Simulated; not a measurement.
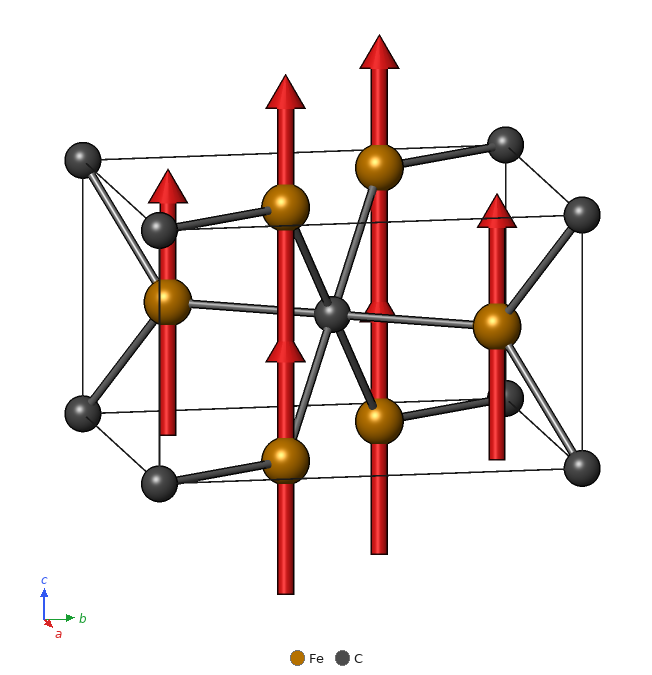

We look at a ball-and-stick model of the crystal slightly off an axis. One simulation cell is framed, with atoms on its boundary repeated. Arrows are the site magnetic moments above 0.25 μB (those induced on non-metal atoms are left out); longer means larger, and red and blue are up and down (without spin-orbit coupling the axis itself is arbitrary).

This is the state reached for Fe₂C. Run with DFT PBE, scalar-relativistic, plane waves, PAW and these settings: an energy cutoff of 420 eV, Brillouin-zone sampling on an 8×8×12 mesh, Gaussian smearing of 0.1 eV, collinear spins.

### Classify the order and state the moments.

Ferromagnetic (within this cell). Site moments: 4 Fe +1.6 μB. The net spin moment of the whole cell is 6.4 μB.

The starting point was an entry, possibly a prediction, of the Crystallography Open Database. Earlier steps of the study may have refined or changed the cell and positions. It went into a calculation with the program.

The run behind this (6 atoms in its input, 2 SCF iterations) took 1.9 min (wall time) on 2 threads of Arm Neoverse V2, with a peak memory of 1.3 GiB. The host was shared, and the program was a development build.
